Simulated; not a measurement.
## Run report: C$_{8}$N, geometry relaxation (part 1 of 5)

- system: C$_{8}$N (slab, 9 atoms in the cell)
- method: DFT PBEsol, scalar-relativistic, plane waves, PAW, spin-polarised

The structure derives from an entry of the Crystallography Open Database. The input holds or restrains some coordinates. Forces given for the steps count only the free coordinates. It belongs to a series of runs on one base structure; here: N put at a top C site. Figures and captions count atoms from 1; the log counts them from 0 in places.

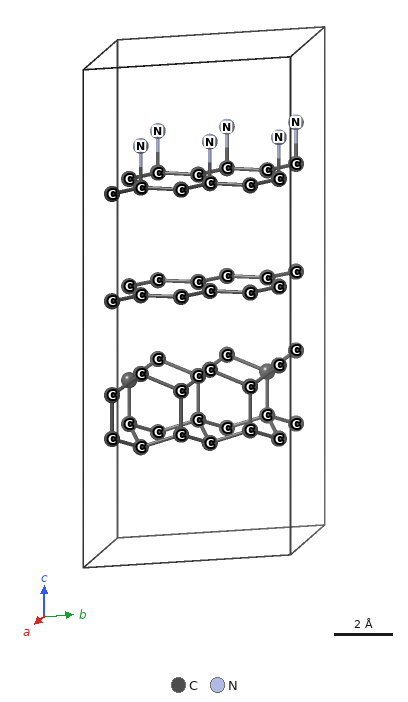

Fig. 1: The input geometry (ball-and-stick view of the 2 × 3 repeat of the cell, with the vacuum cut short, seen slightly off an axis). An atom can appear more than once, as a periodic image.

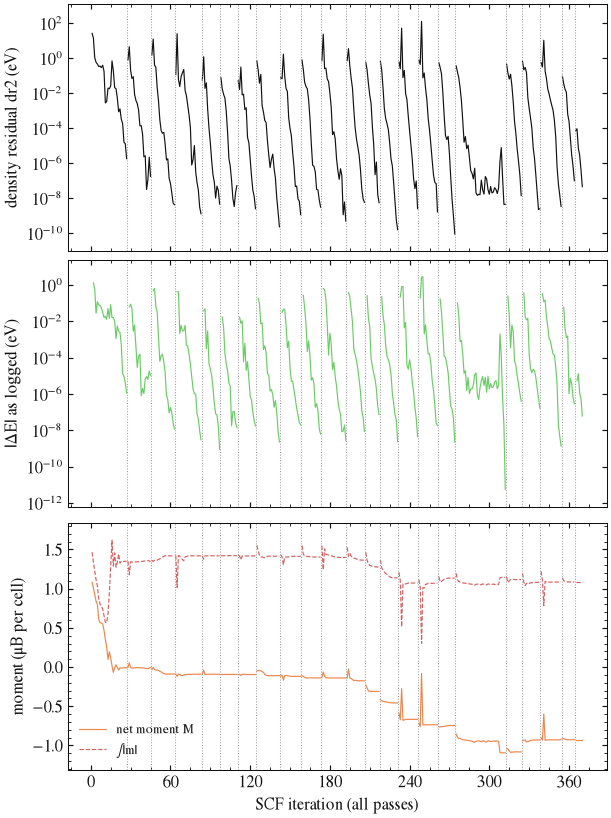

Fig. 2: Convergence of the self-consistent field: density residual dr2, size of the energy change and magnetic moment against the SCF iteration. The dotted lines part the SCF passes of the relaxation: geometry steps, rejected trials and re-solves on a re-selected basis. The 23 passes take 6 to 38 iterations each, 370 in all. The net moment goes from 1.1 to −0.9 μB per cell.

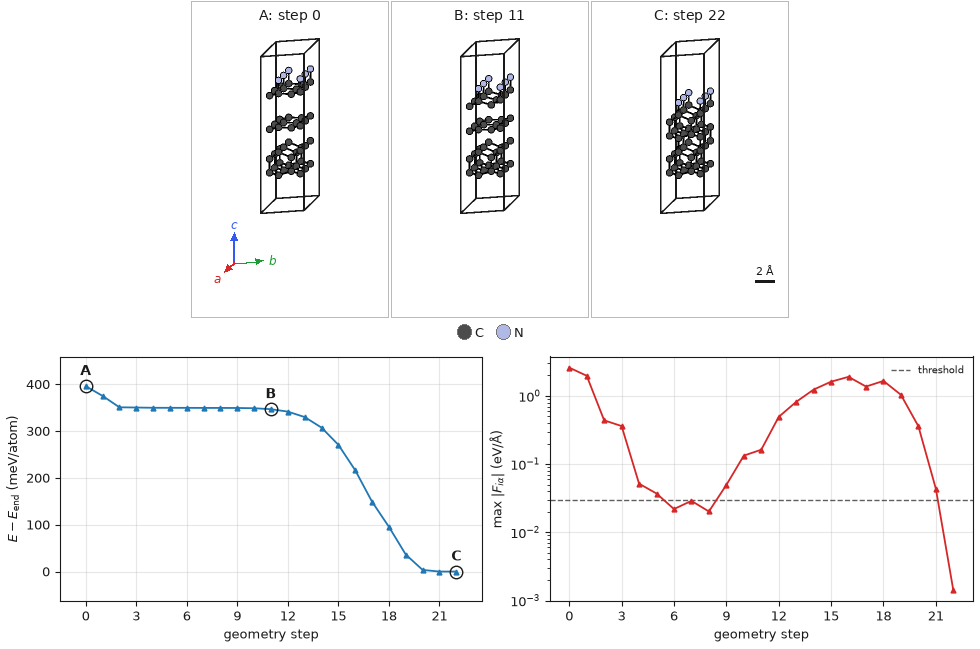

Fig. 3: Frames of the restrained relaxation (ball-and-stick view of the 3 × 2 repeat of the cell, with the vacuum cut short, seen slightly off an axis) above the curves, on which the letters mark them (the first geometry is step 0 here and step 1 in the log).

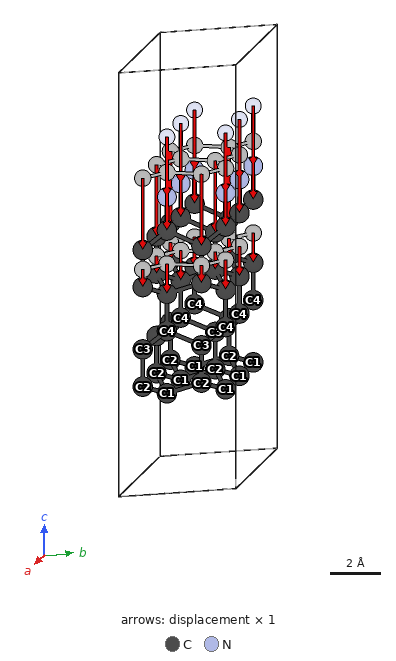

Fig. 4: Start (faint) and end (solid) with the displacements as red arrows, at true length (ball-and-stick view of the 3 × 2 repeat of the cell, with the vacuum cut short, seen slightly off an axis). The energy falls by 396 meV per atom in 22 geometry steps. The largest force component goes from 2.6 to 0.0014 eV/Å. The atom that moves furthest is C7 (3.00 Å). By element the largest moves are C 3.00 Å, N 2.51 Å. The lattice vectors keep their values. Distances before and after: C6–C7 3.818 → 1.551 Å, C4–C5 2.804 → 1.561 Å, C7–C8 1.443 → 1.550 Å, C5–C6 1.443 → 1.535 Å. New bonds form: C4–C5 (2.80 → 1.56 Å), C6–C7 (3.82 → 1.55 Å). Among the angles that change: C7–C8–N9 90.0° → 111.5°, C8–C7–C8 120.0° → 107.4°, C6–C5–C6 120.0° → 109.0°. (Atoms are counted from 1 in the order of the input.)

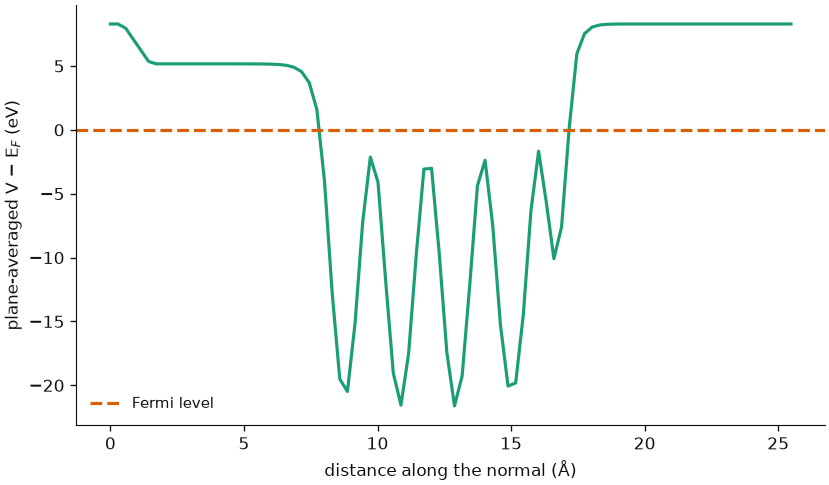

Fig. 5: Plane average of the electrostatic potential energy of an electron across the cell, from the Fermi level. The vacuum level lies 8.29 eV above the Fermi level on the upper side and 5.16 eV on the lower.

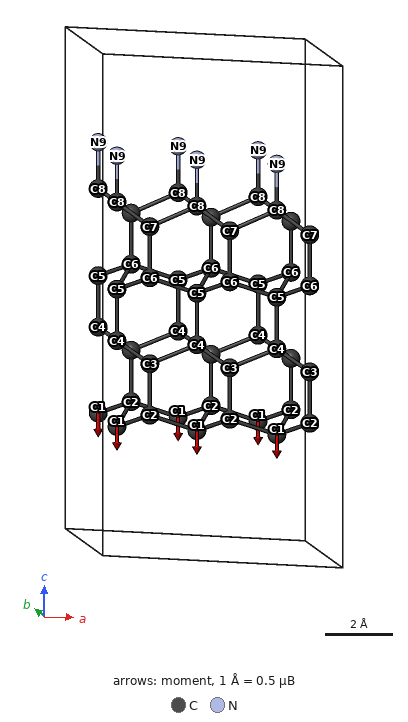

Fig. 6: Magnetic moments of the sites as red arrows (ball-and-stick view of the 3 × 2 repeat of the cell, with the vacuum cut short, seen slightly off an axis; atoms are numbered from 1 in the order of the input); small moments hardly show. The run is collinear, so the axis drawn is arbitrary. Site moments: C1 (−0.37 μB); C3 (−0.06 μB). They are counted near the atoms and needn't add up to the moment of the cell.

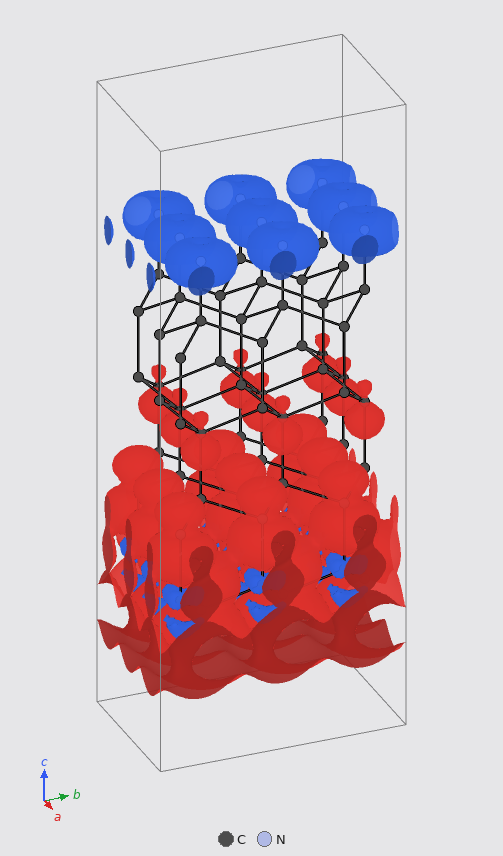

Fig. 7: Isosurfaces of the spin density (up minus down) at +0.01 (blue) and −0.01 e/Å³ (red), seen slightly off an axis. Sticks mark near contacts. The spin density sits on C: −0.4 μB in one cell of 9 atoms. The cell of the calculation (9 atoms) carries 0.9 μB net. The fields are those of the smooth PAW valence density.

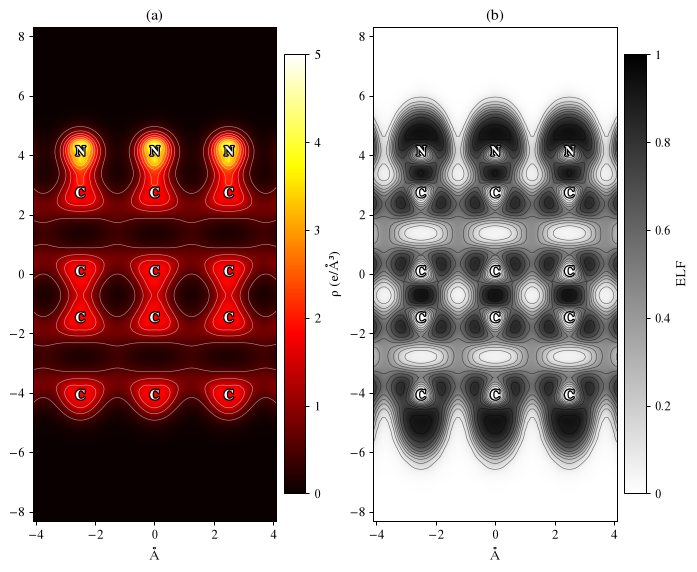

Fig. 8: (a) valence pseudo-density; (b) ELF on the (11̄0) plane of the calculation cell, a cut from vacuum to vacuum. C–C (1.56 Å): ρ is about 1.5 e/Å³ halfway; the ELF peaks at about 0.95 between the atoms (a shared electron pair). The density dies away to nearly zero in the vacuum.

The input that produced these results follows, with the program's output.

Input file
```yaml
crystal:
  lattice:
    - [2.4988149563, 0.0, 0.0]
    - [-1.2494074781, 2.1640372315, 0.0]
    - [0.0, 0.0, 25.763868273]
  atoms:
    - { symbol: C, position: [0.3333333333, 0.6666666667, 0.3299194015] }
    - { symbol: C, position: [0.6666666667, 0.3333333333, 0.3502041956] }
    - { symbol: C, position: [0.6666666667, 0.3333333333, 0.4106688376] }
    - { symbol: C, position: [0.3333333333, 0.6666666667, 0.4309536318] }
    - { symbol: C, position: [0.3333333333, 0.6666666667, 0.5397810781] }
    - { symbol: C, position: [0.6666666667, 0.3333333333, 0.540366199] }
    - { symbol: C, position: [0.6666666667, 0.3333333333, 0.6885465462] }
    - { symbol: C, position: [0.3333333333, 0.6666666667, 0.6885500108] }
    - { symbol: "N", position: [0.3333333333, 0.6666666667, 0.7459948007], spin: 3.0 }
basis:
  ecutwfc: 420
kpoints:
  mp_grid: { grid: [12, 12, 1] }
hamiltonian:
  xc: pbesol
scf:
  occupations: { method: gaussian, width: 0.05 }
output:
  forces: true
  eigenvalues: true
  populations: true
  write_density: true
  write_potential: true
  elf: true
  volumetric_format: npy
magnetization:
  spin_polarized: true
relax:
  adjacent_minimum: "off"
  f_tol: 0.03
  max_steps: 70
  constraints: [{ sites: [0, 1, 2, 3] }]
efield:
  axis: 3
  dipole_correction: true
  ramp_width: 0.04
```

Launch command:
```bash
dft run input.yaml --threads 2 --pin off --max-ram 5120MiB --backend cpu --events-out ev --progress --plain --runs-dir out
```

Log
```
Engine: dft, x86_64-unknown-linux-gnu
Pseudopotentials: kind: paw
Pseudopotential: C, paw, valence charge 4, recommended cutoff 420 eV (normal), C.paw
Pseudopotential: N, paw, valence charge 5, recommended cutoff 420 eV (normal), N.paw
Functional definition: PBEsol
  exchange = pbesol_x
  correlation = pbesol_c
Crystal: 9 atoms, lattice volume = 139.319 Å³
Basis set: ecut = 420 eV, 2697 PW (Γ), exchange–correlation on 36×36×360 points (8 copies of the dense FFT grid, shifted against one another)
Bands: 29, of which v1, the nominal top of the filled ones, is band 19 counted from 1 (18 counted from 0)
Symmetry: 6 space group operations
k-points: 19 of 144 (time reversal used)
Non-local potential: C, projectors of the file, l = 0: 2, l = 1: 2, l = 2: 1
Non-local potential: N, projectors of the file, l = 0: 2, l = 1: 2, l = 2: 1
PAW form: soft (Blöchl's): semilocal exchange-correlation on the pseudo side does not see the compensation charge
PAW frozen core: C, regenerated for the run's functional, and the local potential with it (the file was generated under x = pbe(κ = 0.804, μ = 0.2195149727645171), c = pbe(β = 0.06672455060314922))
PAW frozen core: N, regenerated for the run's functional, and the local potential with it (the file was generated under x = pbe(κ = 0.804, μ = 0.2195149727645171), c = pbe(β = 0.06672455060314922))
PAW one-centre angular grid: C, 110 points (default); XC on 64 Gauss nodes
PAW one-centre angular grid: N, 110 points (default); XC on 64 Gauss nodes
Starting moments: Σ|m| = 3 μB on 1 of 9 sites
Initial wavefunctions: pseudopotential atomic-orbital guess
Functional: x = pbesol(κ = 0.804, μ = 0.12345679012345678), c = pbesol(β = 0.046)
```

Run time: the PBEsol relaxation behind this (9 atoms in its input) took 4 min on 2 threads of Intel Xeon Platinum 8559C (Emerald Rapids), with a peak memory of 0.62 GiB. The host was shared, so the time is rough. The program was a development build.
